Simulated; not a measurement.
**Geometry relaxation of Si₂H₅F₃ (part 1 of 2)**

- system: Si₂H₅F₃
- method: RKS PBE0-D4/def2-TZVP

The geometry is a transition state displaced along its imaginary mode. The reaction was set up to form Si1–F7 and Si2–H6 and to break Si1–Si2 and H6–F7 (atoms counted from 1 in the order of the input); sticks are drawn by distance alone. Figures and captions count atoms from 1; the log counts them from 0 in places.

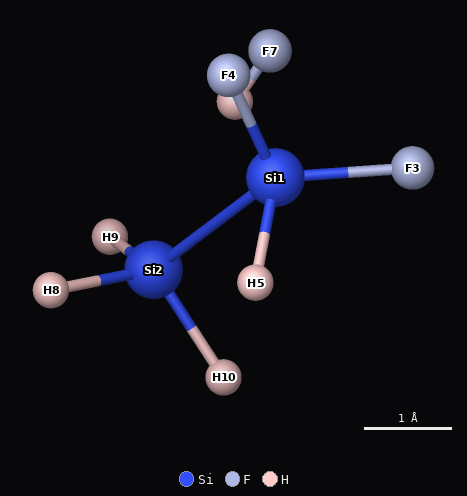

**Figure 1.** The structure as given in the input (ball-and-stick view, seen at a tilt; atoms are numbered from 1 in the order of the input). Bond lengths as drawn: F–H 0.74 Å, F–Si 1.59 Å, H–Si 1.44 to 1.51 Å and Si–Si 2.45 Å.

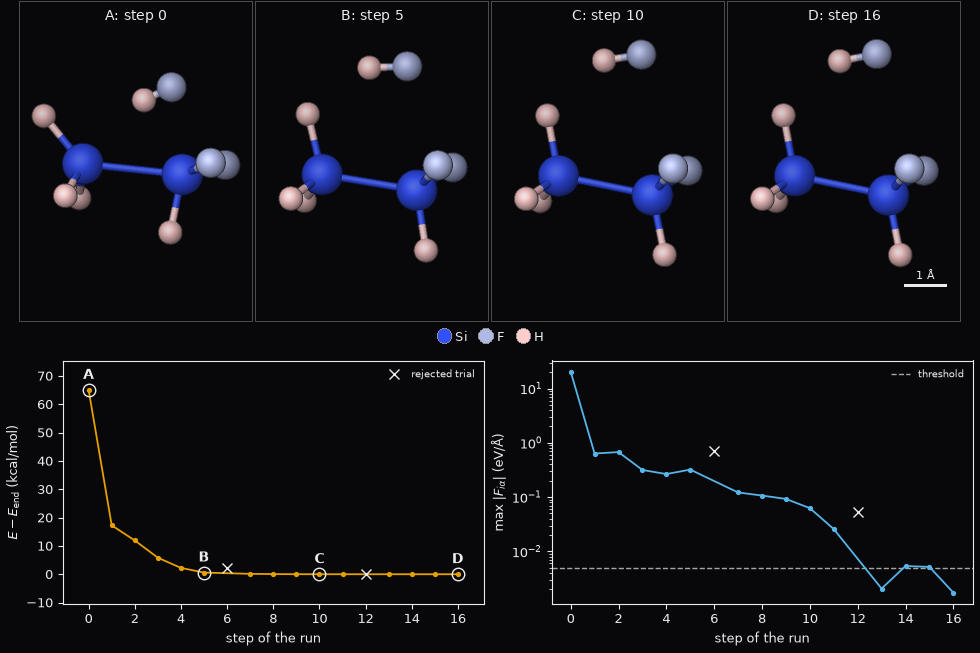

**Figure 2.** Frames of the relaxation (ball-and-stick view, seen on its broad side) above the curves, on which the letters mark them (the first geometry is step 0 here and step 1 in the log).

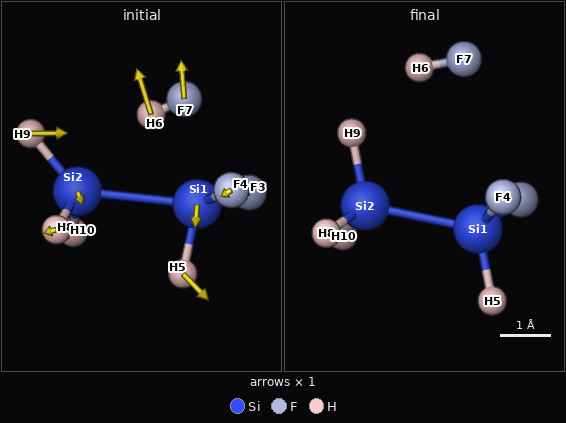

**Figure 3.** Before (left) and after (right) the relaxation, at one scale (ball-and-stick view, seen on its broad side). The yellow arrows give the displacements, at true length. The energy falls by 65.0 kcal/mol in 16 geometry steps. The largest force component goes from 21 to 0.0017 eV/Å. The line search rejected the trial steps at points 6, 12 (counted from 0) and went back. The atom that moves furthest after the best rigid fit is H6 (0.99 Å). By element the largest moves are H 0.99 Å, F 0.81 Å, Si 0.50 Å. Among the contacts that change: H6–F7 0.744 → 0.923 Å, Si1–Si2 2.454 → 2.347 Å, Si1–H5 1.438 → 1.482 Å, Si2–H9 1.509 → 1.492 Å. Among the angles that change: Si2–Si1–H5 84.5° → 113.0°, Si1–Si2–H9 135.6° → 112.5°, Si1–Si2–H8 96.7° → 109.5°. (Atoms are counted from 1 in the order of the input.)

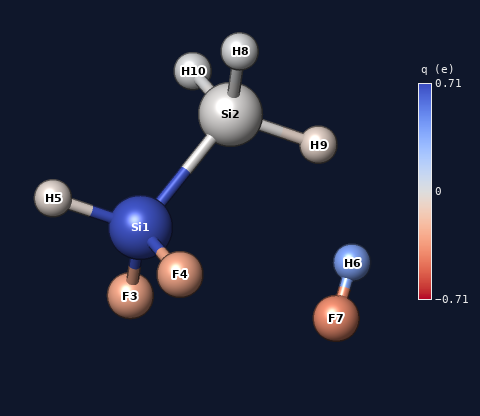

**Figure 4.** Mulliken charges, as the colour of each atom (ball-and-stick view, seen at a tilt; atoms are numbered from 1 in the order of the input; Mulliken charges depend strongly on the basis). By element: Si −0.01 to +0.68, F −0.39 to −0.29 and H −0.07 to +0.39 e.

The input that produced these results follows, with the program's output.

The input:
```yaml
crystal:
  periodic: [false, false, false]
  atoms:
    - {symbol: Si, position_ang: [-0.359888, -1.077091, 0.225135]}
    - {symbol: Si, position_ang: [-0.085624, 1.335515, -0.126773]}
    - {symbol: F, position_ang: [-0.478176, -2.095784, -0.990231]}
    - {symbol: F, position_ang: [0.234686, -1.817431, 1.500961]}
    - {symbol: H, position_ang: [-1.711452, -0.731395, 0.574256]}
    - {symbol: H, position_ang: [1.387230, -0.212894, -0.374107]}
    - {symbol: F, position_ang: [1.682487, -0.896280, -0.380827]}
    - {symbol: H, position_ang: [-0.516836, 1.759182, 1.230796]}
    - {symbol: H, position_ang: [1.041752, 2.241941, -0.556173]}
    - {symbol: H, position_ang: [-1.194280, 1.494039, -1.103038]}
basis:
  gaussian: {orbitals: def2-TZVP}
hamiltonian: {xc: pbe0, dispersion: d4}
relax: {f_tol: 0.005, max_steps: 200}
```

Command:
```bash
dft run in.yaml --threads 8 --pin off --events-out ev --progress --plain --max-ram 19148MiB
```

The program's output:
```
Functional definition: PBE0
  name "PBE0"
  cite "Adamo & Barone, J. Chem. Phys. 110, 6158 (1999) doi:10.1063/1.478522"
  cite "Perdew, Burke & Ernzerhof, Phys. Rev. Lett. 77, 3865 (1996) doi:10.1103/PhysRevLett.77.3865"
  parent pbe
  parameter a = 0.25
  parameter kappa = 0.804
  parameter beta = 0.06672455060314922
  exchange = (1 - a)*pbe_x(kappa = kappa, mu = beta*pi^2/3) + a*exact_x
  correlation = pbe_c(beta = beta)
1224 factors; their error is unknown
mean field evaluation 1: about -23973.9763 eV, gradient 5.2e1 eV
mean field evaluation 2: about -23970.7914 eV, gradient 7.2e1 eV
mean field evaluation 4: about -23977.4048 eV, gradient 2.1e0 eV
mean field evaluation 8: about -23977.5084 eV, gradient 3.0e-2 eV
mean field evaluation 16: about -23977.5084 eV, gradient 2.3e-5 eV
mean field -23977.50839187 eV, -881.1571808621 hartree, gradient 2.3e-5 eV, S^2 0.000000; 0 other end points of the search recorded, 0 dependent functions left out
the calculation of the forces begins
reference -23977.50842225 eV, -881.1571819789 hartree; 30, 30 occupied and 167, 167 virtual orbitals, 1224 factors
relax step   1: F+E_penalty+E_count = -23977.67610306 eV  Δ(F+E_penalty+E_count) = +0.000e0 eV  max|allowed force component| = 2.052e1 eV/Å  Δτ_max = 0.0000 Å  (27 SCF iters, accepted)
these checks for a lower state are left out or cut short: starts, cluster_reference, orbital_swaps, neighbouring_geometries, increment
1224 factors; their error is unknown
mean field -23979.58042540 eV, -881.2333266900 hartree, gradient 2.3e-5 eV, S^2 0.000000; 0 other end points of the search recorded, 0 dependent functions left out
[... from here on the field's lines of each further geometry are left out, up to the last ...]
relax step   2: F+E_penalty+E_count = -23979.74772626 eV  Δ(F+E_penalty+E_count) = -2.072e0 eV  max|allowed force component| = 6.346e-1 eV/Å  Δτ_max = 0.1927 Å  (35 SCF iters, accepted)
relax step   3: F+E_penalty+E_count = -23979.97963628 eV  Δ(F+E_penalty+E_count) = -2.319e-1 eV  max|allowed force component| = 6.752e-1 eV/Å  Δτ_max = 0.1764 Å  (34 SCF iters, accepted)
relax step   4: F+E_penalty+E_count = -23980.24325605 eV  Δ(F+E_penalty+E_count) = -2.636e-1 eV  max|allowed force component| = 3.163e-1 eV/Å  Δτ_max = 0.1952 Å  (29 SCF iters, accepted)
relax step   5: F+E_penalty+E_count = -23980.39914077 eV  Δ(F+E_penalty+E_count) = -1.559e-1 eV  max|allowed force component| = 2.659e-1 eV/Å  Δτ_max = 0.1956 Å  (30 SCF iters, accepted)
relax step   6: F+E_penalty+E_count = -23980.47062495 eV  Δ(F+E_penalty+E_count) = -7.148e-2 eV  max|allowed force component| = 3.210e-1 eV/Å  Δτ_max = 0.1947 Å  (29 SCF iters, accepted)
relax step   7: F+E_penalty+E_count = -23980.40661523 eV  Δ(F+E_penalty+E_count) = +6.401e-2 eV  max|allowed force component| = 7.177e-1 eV/Å  Δτ_max = 0.1996 Å  (30 SCF iters, rejected (line search))
relax step   8: F+E_penalty+E_count = -23980.49041404 eV  Δ(F+E_penalty+E_count) = -1.979e-2 eV  max|allowed force component| = 1.218e-1 eV/Å  Δτ_max = 0.0976 Å  (29 SCF iters, accepted)
relax step   9: F+E_penalty+E_count = -23980.49426942 eV  Δ(F+E_penalty+E_count) = -3.855e-3 eV  max|allowed force component| = 1.069e-1 eV/Å  Δτ_max = 0.0972 Å  (30 SCF iters, accepted)
relax step  10: F+E_penalty+E_count = -23980.49572780 eV  Δ(F+E_penalty+E_count) = -1.458e-3 eV  max|allowed force component| = 9.266e-2 eV/Å  Δτ_max = 0.0619 Å  (30 SCF iters, accepted)
relax step  11: F+E_penalty+E_count = -23980.49607378 eV  Δ(F+E_penalty+E_count) = -3.460e-4 eV  max|allowed force component| = 6.264e-2 eV/Å  Δτ_max = 0.0357 Å  (30 SCF iters, accepted)
relax step  12: F+E_penalty+E_count = -23980.49616505 eV  Δ(F+E_penalty+E_count) = -9.127e-5 eV  max|allowed force component| = 2.578e-2 eV/Å  Δτ_max = 0.0086 Å  (31 SCF iters, accepted)
relax step  13: F+E_penalty+E_count = -23980.49597340 eV  Δ(F+E_penalty+E_count) = +1.917e-4 eV  max|allowed force component| = 5.390e-2 eV/Å  Δτ_max = 0.0077 Å  (30 SCF iters, rejected (line search))
relax step  14: F+E_penalty+E_count = -23980.49621326 eV  Δ(F+E_penalty+E_count) = -4.821e-5 eV  max|allowed force component| = 2.070e-3 eV/Å  Δτ_max = 0.0038 Å  (24 SCF iters, accepted)
relax step  15: F+E_penalty+E_count = -23980.49621498 eV  Δ(F+E_penalty+E_count) = -1.716e-6 eV  max|allowed force component| = 5.387e-3 eV/Å  Δτ_max = 0.0053 Å  (31 SCF iters, accepted)
relax step  16: F+E_penalty+E_count = -23980.49621650 eV  Δ(F+E_penalty+E_count) = -1.519e-6 eV  max|allowed force component| = 5.187e-3 eV/Å  Δτ_max = 0.0080 Å  (31 SCF iters, accepted)
the calculation of the forces begins
reference -23980.33404356 eV, -881.2610216465 hartree; 30, 30 occupied and 167, 167 virtual orbitals, 1224 factors
relax step  17: F+E_penalty+E_count = -23980.49621982 eV  Δ(F+E_penalty+E_count) = -3.324e-6 eV  max|allowed force component| = 1.741e-3 eV/Å  Δτ_max = 0.0033 Å  (24 SCF iters, accepted)
1224 factors; their error is unknown
mean field -23980.33401253 eV, -881.2610205061 hartree, gradient 1.5e-5 eV, S^2 0.000000; 1 other end points of the search recorded, 0 dependent functions left out
the calculation of the forces begins
reference -23980.33404356 eV, -881.2610216465 hartree; 30, 30 occupied and 167, 167 virtual orbitals, 1224 factors
Total energy: -23980.49625085 eV, -881.2669826546 hartree
Atom 0 at    -0.849889    -1.007894     0.357794 Å, force     0.000202     0.000436    -0.000082 eV/Å
Atom 1 at    -0.358279     1.253016    -0.038354 Å, force    -0.000940     0.000443     0.000327 eV/Å
Atom 2 at    -0.619151    -1.858639    -0.963133 Å, force    -0.000456     0.000245     0.000801 eV/Å
Atom 3 at     0.088739    -1.580710     1.503494 Å, force    -0.000837     0.000084    -0.000487 eV/Å
Atom 4 at    -2.251516    -1.229318     0.785036 Å, force     0.000658    -0.000922    -0.000121 eV/Å
Atom 5 at     2.301523     0.030784    -0.666311 Å, force     0.000259    -0.000360    -0.000013 eV/Å
Atom 6 at     2.453053    -0.877563    -0.603692 Å, force    -0.000296     0.000973    -0.000012 eV/Å
Atom 7 at    -0.574236     2.034136     1.206720 Å, force    -0.000193    -0.000039    -0.000071 eV/Å
Atom 8 at     1.054350     1.462436    -0.470664 Å, force     0.001741    -0.000826    -0.000514 eV/Å
Atom 9 at    -1.244694     1.773555    -1.110891 Å, force    -0.000139    -0.000035     0.000171 eV/Å
Dipole moment:    -0.290622     0.614189     0.012983 e Å
```

Trajectory as extended XYZ (Å, eV, eV/Å), 17 frames, from step=1 to step=17:
```
10
Properties=species:S:1:pos:R:3:forces:R:3 step=1 energy=-23977.67610
Si   -0.3599   -1.0771    0.2251   -0.4710   0.3439   0.0969
Si   -0.0856    1.3355   -0.1268   -0.6192   0.1480   0.1692
F    -0.4782   -2.0958   -0.9902    0.1307   0.2025   0.1165
F     0.2347   -1.8174    1.5010    0.0418   0.1720  -0.2129
H    -1.7115   -0.7314    0.5743   -1.0613  -0.1607   0.3222
H     1.3872   -0.2129   -0.3741   -7.5892  20.0529  -0.1117
F     1.6825   -0.8963   -0.3808    9.7444 -20.5199  -0.4518
H    -0.5168    1.7592    1.2308   -0.0833   0.1116  -0.0210
H     1.0418    2.2419   -0.5562   -0.0240  -0.4702   0.0594
H    -1.1943    1.4940   -1.1030   -0.0690   0.1198   0.0332
10
Properties=species:S:1:pos:R:3:forces:R:3 step=2 energy=-23979.74773
Si   -0.3755   -1.0354    0.2246   -0.4999   0.0465   0.1414
Si   -0.1606    1.3537   -0.1069    0.1376  -0.2018  -0.0147
F    -0.4702   -2.0516   -0.9931    0.0170   0.2247   0.0062
F     0.2412   -1.7733    1.4896   -0.0013   0.2200  -0.0641
H    -1.7735   -0.7686    0.5961   -0.4228  -0.1790   0.1407
H     1.5135   -0.1597   -0.4165    0.3871   0.2119  -0.1356
F     1.7879   -1.0572   -0.3926    0.6346  -0.1802  -0.1612
H    -0.5621    1.8044    1.2475   -0.0725   0.0857  -0.0103
H     1.0432    2.1500   -0.5462   -0.1183  -0.3190   0.0705
H    -1.2439    1.5376   -1.1024   -0.0614   0.0912   0.0270
10
Properties=species:S:1:pos:R:3:forces:R:3 step=3 energy=-23979.97964
Si   -0.4548   -0.9803    0.2410   -0.5841  -0.5498   0.2350
Si   -0.1563    1.3076   -0.1025   -0.6752   0.4296   0.1416
F    -0.4414   -1.9363   -1.0288   -0.0915   0.1104   0.0761
F     0.2797   -1.6532    1.4798   -0.1299   0.0986  -0.0394
H    -1.8844   -0.8978    0.6426   -0.0206  -0.0601   0.0130
H     1.6400   -0.1972   -0.4490    0.4668  -0.0760  -0.1256
F     1.8759   -1.0994   -0.4134    0.5001   0.2346  -0.1723
H    -0.6561    1.8523    1.1889    0.2954   0.0195   0.1141
H     1.0900    1.9996   -0.5427    0.0537  -0.1825   0.0098
H    -1.2927    1.6045   -1.0159    0.1853  -0.0243  -0.2522
```

The PBE0-D4/def2-TZVP run behind this (10 atoms in its input) needed 22 s (wall time) on 8 threads of Arm Neoverse V2. The host was shared, and the program was a development build.
